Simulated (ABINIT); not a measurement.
# Quasiparticle gap of Be3N2 (P6_3/mmc) in ABINIT

Aim: the G0W0 gap of Be3N2 (P6_3/mmc) on PBEsol, step by step.

Method: PBEsol and many-body steps on it, plane waves, in ABINIT 10.8.3.

### 1. Set-up

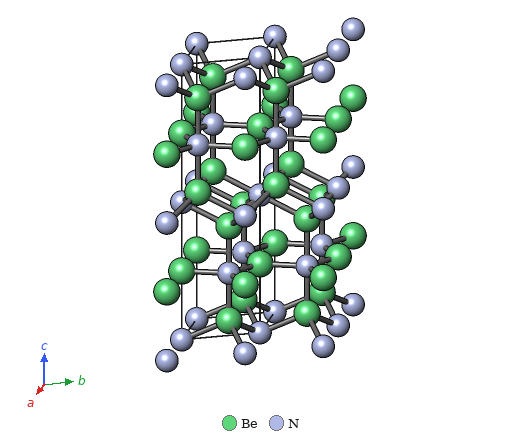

The starting structure, seen slightly off an axis (beryllium green, nitrogen light blue). 2×2×1 cells are drawn. Bonds to atoms that aren't drawn are left out. Some periodic images of atoms are drawn too.

The cell and positions are those that the Materials Project relaxed with its own functionals (PBE, PBE+U or r2SCAN), kept fixed.

### 2. Ground state

This step: ABINIT 10.8.3; DFT, PBEsol, plane waves, norm-conserving pseudopotentials.

The ground-state density comes first.

The input, run.abi:

```
acell 3*1.0 Angstrom
rprim 
  2.841679226310 0.000000000023 0.000000000000
  -1.420839613175 2.460966399380 0.000000000000
  0.000000000000 0.000000000000 9.746841010000
ntypat 2
znucl 4 7
natom 10
typat 1 1 1 1 1 1 2 2 2 2
xred 
  0.333333333333 0.666666666667 0.078485970000
  0.666666666667 0.333333333333 0.578485970000
  0.666666666667 0.333333333333 0.921514030000
  0.333333333333 0.666666666667 0.421514030000
  0.000000000000 0.000000000000 0.250000000000
  0.000000000000 0.000000000000 0.750000000000
  0.000000000000 0.000000000000 0.000000000000
  0.000000000000 0.000000000000 0.500000000000
  0.333333333333 0.666666666667 0.250000000000
  0.666666666667 0.333333333333 0.750000000000
pp_dirpath "pseudos"
pseudos "Be.upf, N.upf"
ecut 38
ngkpt 9 9 2
nshiftk 1
shiftk 0 0 0
kptopt 1
chksymbreak 0
nband 31
occopt 1
tolvrs 1e-10
nstep 60
prtwf 0
indata_prefix "in"
outdata_prefix "out"
tmpdata_prefix "tmp"
```

Command:

```bash
> OMP_NUM_THREADS=1 mpirun -n 4 abinit run.abi > log
```

Numbers of over 12 decimals in the logs are rounded to 6 here.

Log:

```text
.Version 10.8.3 of ABINIT. v10.8.2 released Aug 2026.

 Symmetries : space group P6_3/m m c (#194); Bravais hP (primitive hexag.)
================================================================================
 Values of the parameters that define the memory need of the present run
     intxc =       0    ionmov =       0      iscf =       7    lmnmax =       4
     lnmax =       4     mgfft =     108  mpssoang =       2    mqgrid =    5112
     natom =      10  nloc_mem =       1    nspden =       1   nspinor =       1
    nsppol =       1      nsym =      24    n1xccc =    2501    ntypat =       2
    occopt =       1   xclevel =       2
-    mband =          31        mffmem =           1         mkmem =           6
       mpw =        5187          nfft =       97200          nkpt =          24
================================================================================
  Rough estimation (10% accuracy) of disk space for files :
================================================================================

--------------------------------------------------------------------------------
------------- Echo of variables that govern the present computation ------------
--------------------------------------------------------------------------------
 -outvars: echo values of preprocessed input variables --------
            acell      1.8897261259E+00  1.8897261259E+00  1.8897261259E+00 Bohr

      chksymbreak           0
             ecut      3.80000000E+01 Hartree
-          fftalg         312

              ixc     -116133
              kpt      0.00000000E+00  0.00000000E+00  0.00000000E+00
                       1.11111111E-01  0.00000000E+00  0.00000000E+00
                       2.22222222E-01  0.00000000E+00  0.00000000E+00
                       3.33333333E-01  0.00000000E+00  0.00000000E+00
                       4.44444444E-01  0.00000000E+00  0.00000000E+00
                       1.11111111E-01  1.11111111E-01  0.00000000E+00
                       2.22222222E-01  1.11111111E-01  0.00000000E+00
                       3.33333333E-01  1.11111111E-01  0.00000000E+00
                       4.44444444E-01  1.11111111E-01  0.00000000E+00
   [... 13 further rows ...]
                       3.33333333E-01  2.22222222E-01  5.00000000E-01
                       3.33333333E-01  3.33333333E-01  5.00000000E-01
         kptrlatt        9    0    0      0    9    0      0    0    2
          kptrlen      3.68377202E+01
P           mkmem           6
            natom          10
            nband          31
            ngfft          30      30     108
             nkpt          24
            nstep          60
             nsym          24
           ntypat           2
              occ      2.000000  2.000000  2.000000  2.000000  2.000000  2.000000
                       2.000000  2.000000  2.000000  2.000000  2.000000  2.000000
                       2.000000  2.000000  2.000000  2.000000  2.000000  2.000000
                       2.000000  2.000000  2.000000  2.000000  0.000000  0.000000
                       0.000000  0.000000  0.000000  0.000000  0.000000  0.000000
                       0.000000
            prtwf           0
            rprim      2.8416792263E+00  2.3000000000E-11  0.0000000000E+00
[...]
spgroup         194

           tolvrs      1.00000000E-10

             xred      3.3333333333E-01  6.6666666667E-01  7.8485970000E-02
[...]
znucl        4.00000    7.00000

================================================================================

 chkinp: Checking input parameters for consistency.

================================================================================
== DATASET  1 ==================================================================
-   mpi_nproc: 4, omp_nthreads: 1 (-1 if OMP is not activated)

--- !DatasetInfo
iteration_state: {dtset: 1, }
dimensions: {natom: 10, nkpt: 24, mband: 31, nsppol: 1, nspinor: 1, nspden: 1, mpw: 5187, }
cutoff_energies: {ecut:  38.0, pawecutdg:  -1.0, }
electrons: {nelect:   4.40000000E+01, charge:   0.00000000E+00, occopt:   1.00000000E+00, tsmear:   1.00000000E-02, }

 Real(R)+Recip(G) space primitive vectors, cartesian coordinates (Bohr,Bohr^-1):
 R(1)=  5.3699955  0.0000000  0.0000000  G(1)=  0.1862199  0.1075141  0.0000000
 R(2)= -2.6849977  4.6505525  0.0000000  G(2)=  0.0000000  0.2150282  0.0000000
 R(3)=  0.0000000  0.0000000 18.4188601  G(3)=  0.0000000  0.0000000  0.0542922
 Unit cell volume ucvol=  4.5998241E+02 bohr^3
 Angles (23,13,12)=  9.00000000E+01  9.00000000E+01  1.20000000E+02 degrees

 getcut: wavevector=  0.0000  0.0000  0.0000  ngfft=  30  30 108
         ecut(hartree)=     38.000   => boxcut(ratio)=   2.01471

--- Pseudopotential description ------------------------------------------------
- Be Generated using ONCVPSP code by D. R. Hamann
-  4.00000   4.00000  180301                  znucl, zion, pspdat
12 -116133 1 -1 1358                          pspcod,pspxc,lmax,lloc,mmax
     nproj     2     2
  pspatm : epsatm=    3.86291605
         --- l  ekb(1:nproj) -->
[...]
pspatm: atomic psp has been read  and splines computed

- N Generated using ONCVPSP code by D. R. Hamann
-  7.00000   5.00000  180301                  znucl, zion, pspdat
[...]
sigma(2 2)=  7.68294782E-05  sigma(3 1)=  0.00000000E+00
  sigma(3 3)=  9.77473251E-05  sigma(2 1)=  0.00000000E+00

--- !ResultsGS
iteration_state: {dtset: 1, }
comment   : Summary of ground state results
lattice_vectors:
- [  5.3699955,   0.0000000,   0.0000000, ]
- [ -2.6849977,   4.6505525,   0.0000000, ]
- [  0.0000000,   0.0000000,  18.4188601, ]
lattice_lengths: [   5.37000,    5.37000,   18.41886, ]
lattice_angles: [ 90.000,  90.000, 120.000, ] # degrees, (23, 13, 12)
lattice_volume:   4.5998241E+02
convergence: {deltae: -2.416E-12, res2:  2.399E-11, residm:  1.827E-04, diffor: null, }
etotal    :  -1.25056710E+02
entropy   :   0.00000000E+00
fermie    :   2.09964007E-01
cartesian_stress_tensor: # hartree/bohr^3
- [  7.68294782E-05,   0.00000000E+00,   0.00000000E+00, ]
- [  0.00000000E+00,   7.68294782E-05,   0.00000000E+00, ]
- [  0.00000000E+00,   0.00000000E+00,   9.77473251E-05, ]
pressure_GPa:  -2.4655E+00
xred      :
- [  3.3333E-01,   6.6667E-01,   7.8486E-02, Be]
- [  6.6667E-01,   3.3333E-01,   5.7849E-01, Be]
- [  6.6667E-01,   3.3333E-01,   9.2151E-01, Be]
- [  3.3333E-01,   6.6667E-01,   4.2151E-01, Be]
- [  0.0000E+00,   0.0000E+00,   2.5000E-01, Be]
- [  0.0000E+00,   0.0000E+00,   7.5000E-01, Be]
- [  0.0000E+00,   0.0000E+00,  -1.3878E-17,  N]
- [  0.0000E+00,   0.0000E+00,   5.0000E-01,  N]
- [  3.3333E-01,   6.6667E-01,   2.5000E-01,  N]
- [  6.6667E-01,   3.3333E-01,   7.5000E-01,  N]
cartesian_forces: # hartree/bohr
- [ -5.09258866E-31,   4.29722625E-31,  -1.03407649E-03, ]
- [ -1.68447163E-30,  -1.60580560E-30,  -1.03407649E-03, ]
- [ -5.09258866E-31,   4.29722625E-31,   1.03407649E-03, ]
- [ -2.07620922E-30,  -9.27296190E-31,   1.03407649E-03, ]
- [  4.97506738E-30,   2.69142065E-30,   2.16840434E-20, ]
- [  4.97506738E-30,   2.69142065E-30,   2.16840434E-20, ]
- [ -1.29273404E-30,  -9.27296190E-31,   2.16840434E-20, ]
- [ -1.29273404E-30,  -9.27296190E-31,   2.16840434E-20, ]
- [  3.20782160E-27,  -5.74372010E-26,   2.16840434E-20, ]
- [ -3.21040706E-27,   5.74353464E-26,   2.16840434E-20, ]
force_length_stats: {min:   2.16840434E-20, max:   1.03407649E-03, mean:   4.13630597E-04, }

 Integrated electronic density in atomic spheres:
 ------------------------------------------------
 Atom  Sphere_radius  Integrated_density
[...]
================================================================================

 ----iterations are completed or convergence reached----

 Mean square residual over all n,k,spin=   91.609E-08; max=  18.271E-05
 reduced coordinates (array xred) for   10 atoms
[...]
0.000000000000      0.000000000000      0.750000000000
       0.000000000000      0.000000000000     -0.000000000000
       0.000000000000      0.000000000000      0.500000000000
       0.333333333333      0.666666666667      0.250000000000
       0.666666666667      0.333333333333      0.750000000000
 rms dE/dt=  6.9548E-03; max dE/dt=  1.9047E-02; dE/dt below (all hartree)
    1      -0.000000000000     -0.000000000000      0.019046510251
    2       0.000000000000      0.000000000000      0.019046510251
    3      -0.000000000000     -0.000000000000     -0.019046510251
    4       0.000000000000     -0.000000000000     -0.019046510251
    5      -0.000000000000      0.000000000000      0.000000000000
    6      -0.000000000000      0.000000000000      0.000000000000
    7       0.000000000000      0.000000000000      0.000000000000
    8       0.000000000000      0.000000000000      0.000000000000
    9      -0.000000000000      0.000000000000      0.000000000000
   10       0.000000000000     -0.000000000000      0.000000000000

 cartesian coordinates (angstrom) at end:
[...]
cartesian forces (hartree/bohr) at end:
[...]
frms,max,avg= 3.7759135E-04 1.0340765E-03   0.000E+00  0.000E+00  0.000E+00 h/b

 cartesian forces (eV/Angstrom) at end:
[...]
6      0.000000     0.000000     0.000000
    7     -0.000000    -0.000000     0.000000
    8     -0.000000    -0.000000     0.000000
    9      0.000000    -0.000000     0.000000
   10     -0.000000     0.000000     0.000000
 frms,max,avg= 1.9416528E-02 5.3174351E-02   0.000E+00  0.000E+00  0.000E+00 e/A
 length scales=  1.889726125908  1.889726125908  1.889726125908 bohr
              =  1.000000000000  1.000000000000  1.000000000000 angstroms
 prteigrs : about to open file out_EIG
 Fermi (or HOMO) energy (hartree) =   0.20996   Average Vxc (hartree)=  -0.43831
 Eigenvalues (hartree) for nkpt=  24  k points:
 kpt#   1, nband= 31, wtk=  0.00617, kpt=  0.0000  0.0000  0.0000 (reduced coord)
  -3.38046   -3.38045   -3.38001   -3.37997   -3.33448   -3.33447   -0.39034   -0.37109
  -0.34531   -0.31131   -0.07069    0.01479    0.08077    0.16651    0.16651    0.18018
   0.18018    0.19206    0.19206    0.19536    0.20996    0.20996    0.43374    0.47009
   0.49349    0.51915    0.51915    0.53731    0.54423    0.54423    0.56582
 prteigrs : prtvol=0 or 1, do not print more k-points.

--- !EnergyTerms
iteration_state     : {dtset: 1, }
comment             : Components of total free energy in Hartree
kinetic             :  8.12800468885848E+01
hartree             :  2.02959654202936E+01
xc                  : -2.67757953133260E+01
Ewald energy        : -7.39105899591382E+01
psp_core            :  4.23160699493024E+00
local_psp           : -6.47668048145574E+01
non_local_psp       : -6.54111391253405E+01
total_energy        : -1.25056709908553E+02
total_energy_eV     : -3.40296643597324E+03
band_energy         : -4.09090846449508E+01

 Cartesian components of stress tensor (hartree/bohr^3)
  sigma(1 1)=  7.68294782E-05  sigma(3 2)=  0.00000000E+00
  sigma(2 2)=  7.68294782E-05  sigma(3 1)=  0.00000000E+00
  sigma(3 3)=  9.77473251E-05  sigma(2 1)=  0.00000000E+00

-Cartesian components of stress tensor (GPa)         [Pressure= -2.4655E+00 GPa]
- sigma(1 1)=  2.26040129E+00  sigma(3 2)=  0.00000000E+00
- sigma(2 2)=  2.26040129E+00  sigma(3 1)=  0.00000000E+00
- sigma(3 3)=  2.87582559E+00  sigma(2 1)=  0.00000000E+00

== END DATASET(S) ==============================================================
================================================================================

 -outvars: echo values of variables after computation  --------
           etotal     -1.2505670991E+02
            nband          31
             nkpt          24
          spgroup         194
 [... the other variables as echoed above ...]

 Calculation completed.
```

Run time: 38 s. Hardware: 4 MPI ranks of Arm Neoverse V1, shared host; peak memory 0.37 GiB; 2.5 min of CPU time.

This step gave:

```
total energy               : -3402.9664 eV
gap                        : 3.410 eV
k of the valence top       : 0, 0, 0
k of the conduction bottom : 0.4444, 0, 0
least direct gap           : 4.724 eV
pressure                   : -2.466 GPa
```

The gap is indirect, with the least direct gap 1.31 eV higher.

The cutoff was set for levels, not for stress, so the pressure can be off by some GPa.

(Continued in part 2 of 3.)

[Paths, hosts, dates, memory and timing lines, banners, echoed tables and standing remarks are left out of the program output.]

[Logs are printed without paths, hosts, clocks, repeated set-up lines and the standing remarks that a program may print on its own settings, such as how far it seeks lower states.]

[Runs of the session that timed out or met a known fault of the program may be left out.]

[Hosts, paths, dates, database ids (printed as entryN), source tags and the programs' standing remarks are cut or masked in the printed files.]

[G0W0 gaps are taken among the corrected bands and points alone; a level outside them can change the order at an edge.]

[Where the unnamed code stands beside ABINIT at settings called matched, ABINIT's density can come from a denser mesh and the files from another edition; pairs whose starting gaps differed by over 0.03 eV were left out, so agreement reads better than it is.]
